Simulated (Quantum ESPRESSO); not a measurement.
## Energy mapping worked by hand: MgCr2O4

Can a spin model with one coupling foretell the energy of a further order of MgCr2O4?

Calculated with Quantum ESPRESSO 7.5; PBE with U = 3.5 eV on Cr d (ortho-atomic projectors); plane waves with GBRV 1.5 PBE potentials, no spin-orbit coupling.

The experiments to compare with:

“Manifolds of magnetic ordered states and excitations in the almost Heisenberg pyrochlore antiferromagnet MgCr2O4” (2018, arxiv:1803.01703) reports for MgCr2O4, tetragonal distorted spinel, by neutron diffraction (single crystals, multidomain): moment (ordered moment per Cr, k2=(1 0 1/2) phase, equal k1 and k2 amounts …) 2.08 ± 0.03 μB [assumes equal k1 and k2 phase amounts; fitted structure models incompatible with …].

### 1. Starting point

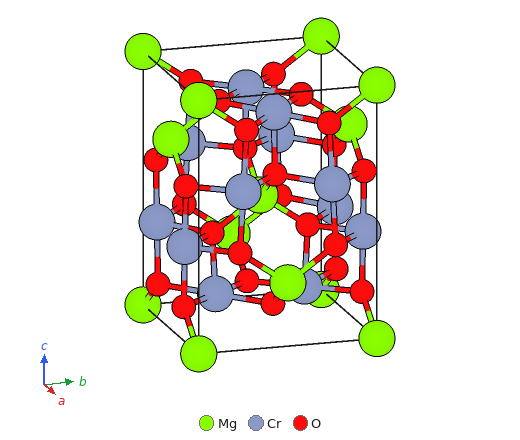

The cell as given, slightly off an axis (magnesium green, chromium light blue, oxygen red). This picture shows the conventional cell, with its axes. Some periodic images of atoms are drawn too.

Coordinates:

```cif
data_structure
_symmetry_space_group_name_H-M 'I4_1/amd:1'
_symmetry_Int_Tables_number 141
_cell_length_a 5.8920
_cell_length_b 5.8920
_cell_length_c 8.3168
_cell_angle_alpha 90.000
_cell_angle_beta 90.000
_cell_angle_gamma 90.000
_cell_volume 288.72
loop_
_atom_site_label
_atom_site_type_symbol
_atom_site_symmetry_multiplicity
_atom_site_Wyckoff_symbol
_atom_site_fract_x
_atom_site_fract_y
_atom_site_fract_z
_atom_site_occupancy
Mg1 Mg 4 a 0.00000 0.50000 0.25000 1
Cr1 Cr 8 d 0.50000 0.25000 0.12500 1
O1 O 16 h 0.50000 0.76830 0.36650 1
```

The cell comes from the Crystallography Open Database.

### 2. The parallel order

All energies count from this run.

pw.in reads:

```
&CONTROL
  calculation = 'scf'
  prefix = 'pwscf'
  outdir = './tmp'
  pseudo_dir = './pseudo'
  disk_io = 'nowf'
/
&SYSTEM
  ibrav = 0
  celldm(1) = 8
  nat = 14
  ntyp = 3
  ecutwfc = 40
  ecutrho = 280
  nbnd = 86
  occupations = 'smearing'
  smearing = 'fd'
  degauss = 0.00734986
  nspin = 2
  starting_magnetization(1) = 0
  starting_magnetization(2) = 0.2143
  starting_magnetization(3) = 0
/
&ELECTRONS
  conv_thr = 2.8d-08
  electron_maxstep = 150
  mixing_beta = 0.3
/
ATOMIC_SPECIES
Mg     24.3050 mg_pbe_v1.4.uspp.F.UPF
Cr     51.9961 cr_pbe_v1.5.uspp.F.UPF
O      15.9990 o_pbe_v1.2.uspp.F.UPF
CELL_PARAMETERS alat
  -0.6958904643146    0.6958904643146    0.9822760963440
   0.6958904643146   -0.6958904643146    0.9822760963440
   0.6958904643146    0.6958904643146   -0.9822760963440
ATOMIC_POSITIONS crystal
Mg      0.7500000000    0.2500000000    0.5000000000
Mg      0.0000000000    0.0000000000    0.0000000000
Cr      0.3750000000    0.6250000000    0.7500000000
Cr      0.3750000000    0.1250000000    0.7500000000
Cr      0.8750000000    0.6250000000    0.2500000000
Cr      0.3750000000    0.6250000000    0.2500000000
O       0.1348000000    0.8665000000    0.2683000000
O       0.6165000000    0.8482000000    0.2317000000
O       0.5982000000    0.8665000000    0.7317000000
O       0.6165000000    0.3848000000    0.7683000000
O       0.6152000000    0.3835000000    0.2317000000
O       0.1335000000    0.8652000000    0.7317000000
O       0.1518000000    0.3835000000    0.7683000000
O       0.1335000000    0.4018000000    0.2683000000
K_POINTS automatic
8 8 8 0 0 0
HUBBARD {ortho-atomic}
U Cr-3d 3.5000
```

Run with:

```
> OMP_NUM_THREADS=1 mpirun -n 8 pw.x -nk 8 -in pw.in > pw.out
```

Log:

```text
Program PWSCF v.7.5 starts
     [... lines left out ...]
     number of atoms/cell      =           14
     [... lines left out ...]
     number of electrons       =       124.00
     number of Kohn-Sham states=           86
     kinetic-energy cutoff     =      40.0000  Ry
     charge density cutoff     =     280.0000  Ry
     scf convergence threshold =      2.8E-08
     [... lines left out ...]
     16 Sym. Ops., with inversion, found ( 8 have fractional translation)
     [... lines left out ...]
     number of k points=    59  Fermi-Dirac smearing, width (Ry)=  0.0073
     [... lines left out ...]
     iteration # 12     ecut=    40.00 Ry     beta= 0.30
     [... lines left out ...]
     Magnetic moment per site  (integrated on atomic sphere of radius R)
     atom   1 (R=0.188)  charge=  8.0603  magn=  0.0042
     atom   2 (R=0.188)  charge=  8.0603  magn=  0.0042
     atom   3 (R=0.196)  charge= 10.9570  magn=  2.5237
     atom   4 (R=0.196)  charge= 10.9570  magn=  2.5237
     atom   5 (R=0.196)  charge= 10.9570  magn=  2.5237
     atom   6 (R=0.196)  charge= 10.9570  magn=  2.5237
     atom   7 (R=0.188)  charge=  5.4047  magn= -0.0224
     atom   8 (R=0.188)  charge=  5.4047  magn= -0.0224
     atom   9 (R=0.188)  charge=  5.4047  magn= -0.0224
     atom  10 (R=0.188)  charge=  5.4047  magn= -0.0224
     atom  11 (R=0.188)  charge=  5.4047  magn= -0.0224
     atom  12 (R=0.188)  charge=  5.4047  magn= -0.0224
     atom  13 (R=0.188)  charge=  5.4047  magn= -0.0224
     atom  14 (R=0.188)  charge=  5.4047  magn= -0.0224
     [... lines left out ...]
     Tr[ns(  3)] (up, down, total) =   3.58518  0.54972  4.13490
     [... lines left out ...]
     Tr[ns(  4)] (up, down, total) =   3.58518  0.54972  4.13490
     [... lines left out ...]
     Tr[ns(  5)] (up, down, total) =   3.58518  0.54972  4.13490
     [... lines left out ...]
     Tr[ns(  6)] (up, down, total) =   3.58518  0.54972  4.13490
     [... lines left out ...]
     the Fermi energy is    11.1195 ev
!    total energy              =   -1211.62282088 Ry
     estimated scf accuracy    <       0.00000003 Ry
     smearing contrib. (-TS)   =      -0.00000002 Ry
     [... lines left out ...]
     total magnetization       =    12.00 Bohr mag/cell
     absolute magnetization    =    12.60 Bohr mag/cell
     convergence has been achieved in  12 iterations
   JOB DONE.
```

The job ended after 3.6 min (8 MPI ranks of Arm Neoverse V1, shared host; peak memory 2.2 GiB).

Spin moment in the atom's sphere by atom:

| atom | spin moment in the atom's sphere (μB) |
| --- | --- |
| Mg1 | 0.00 |
| Mg2 | 0.00 |
| Cr3 | 2.52 |
| Cr4 | 2.52 |
| Cr5 | 2.52 |
| Cr6 | 2.52 |
| O7 | -0.02 |
| O8 | -0.02 |
| O9 | -0.02 |
| O10 | -0.02 |
| O11 | -0.02 |
| O12 | -0.02 |
| O13 | -0.02 |
| O14 | -0.02 |

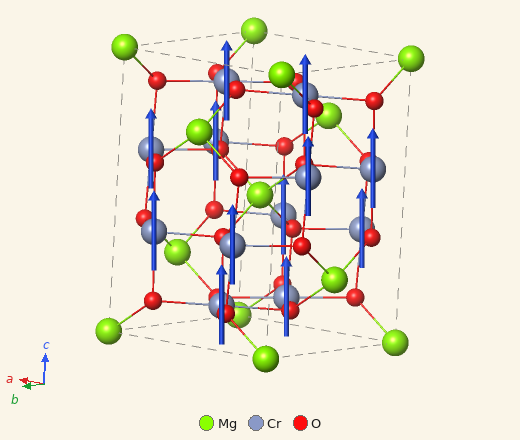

Spin moment in the atom's sphere as arrows, the longest 2.52 μB. Up and down stand for the sign. Arrows give size and sign along the axis of quantisation, drawn up and down the page. Some periodic images of atoms are drawn too.

Numbers from this step:

| Item | Value |
| --- | --- |
| smearing term TS | 2.44e-7 eV |
| magnetization | 12 μB |
| absolute magnetization | 12.60 μB |
| final state | ferromagnetic |

### 3. The orders used for the fit

The other orders were run with the same settings, on meshes that hold the same points. Free energies are divided by the number of Cr atoms; q is in fractions of the reciprocal vectors of the first run's cell.

```
  order  atoms   mesh  free energy (eV)   eV per Cr  largest moment (μB)
 F ++++     14  8×8×8       -16484.9683  -4121.2421                 2.52
AF ++--     14  8×8×8       -16485.0747  -4121.2687                 2.49
```

### 4. Counting neighbours

With E = −Σ J e_i·e_j over ordered pairs of unit vectors, turning a neighbour from parallel to opposed costs 2J a Cr atom. So an order lies 2 Σ n J over the parallel one, n being the opposed neighbours in each shell.

```
shell  distance (Å)  neighbours  opposed in AF ++--  opposed in ferri +++-
   J1          2.94           6                   4                      3
   J2          5.10          12                   8                      6
```

Only J1 is kept, as an effective coupling that takes up all reversed shells.

### 5. Solving

```
2 × 4 × J1 = -26.6 meV    (AF ++--)
J1 = -3.32 meV
```

### 6. The test

The couplings now give the orders that were left out:

```
2 × 3 × (-3.32) = -19.9 meV    (ferri +++-)
```

The runs themselves:

```
     order  atoms   mesh  free energy (eV)   eV per Cr  largest moment (μB)  over the parallel order (meV)  foretold (meV)
ferri +++-     14  8×8×8       -16485.0492  -4121.2623                 2.51                          -20.2           -19.9
```

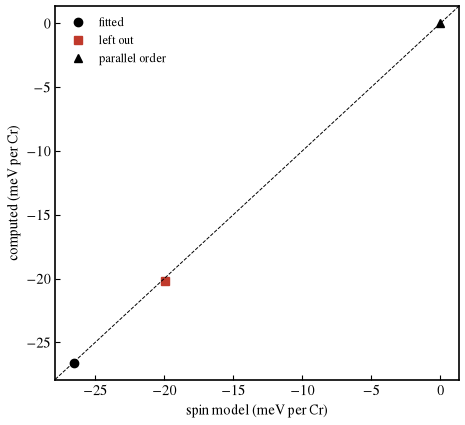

Computed energies of the orders against the model; the dashed line marks agreement.

### 7. Outcome

| Item | Value |
| --- | --- |
| effective J1 (Cr–Cr at 2.94 Å) | -3.32 meV |
| largest miss on the orders left out | 0.28 meV |

The model misses the order left out by 0.28 meV, 1.1 % of the largest energy difference, so it holds on this test. The largest moment changes by 1.3 % between the orders. Shells that were dropped are folded into the couplings or show in the miss. A computed site moment is spin alone and hangs on the region that is counted: the program's spheres do not touch and miss the tail of the moment. Measured moments hold any orbital part as well, and belong to the order of the sample, which need not be the order of this run. Energies are free energies at an electronic temperature of 1160 K, which lowers moments and differences where the moments are itinerant.

Computed beside measured:

```
        quantity  measured   in the sphere  projected shell
moment (Cr) (μB)      2.08  2.49 (+19.8 %)   3.00 (+44.3 %)
```

Measured values from arxiv:1803.01703 (2018).

Verdict: For the moment, of the levels listed nearest comes in the sphere (+19.8 %) and farthest projected shell (+44.3 %). No cell relaxation is part of this session.

[Logs and program files are shortened in this print: banners, set-up blocks, solver, clock and traceback lines can be left out without a mark of their own.]

[Logs are printed without paths, hosts, clocks, repeated set-up lines and the standing remarks that a program may print on its own settings, such as how far it seeks lower states.]

[Hosts, paths, dates, database ids (printed as entryN), source tags and the programs' standing remarks are cut or masked in the printed files.]

[Where a cell is said to come from a database of computed structures, the database is the Materials Project.]
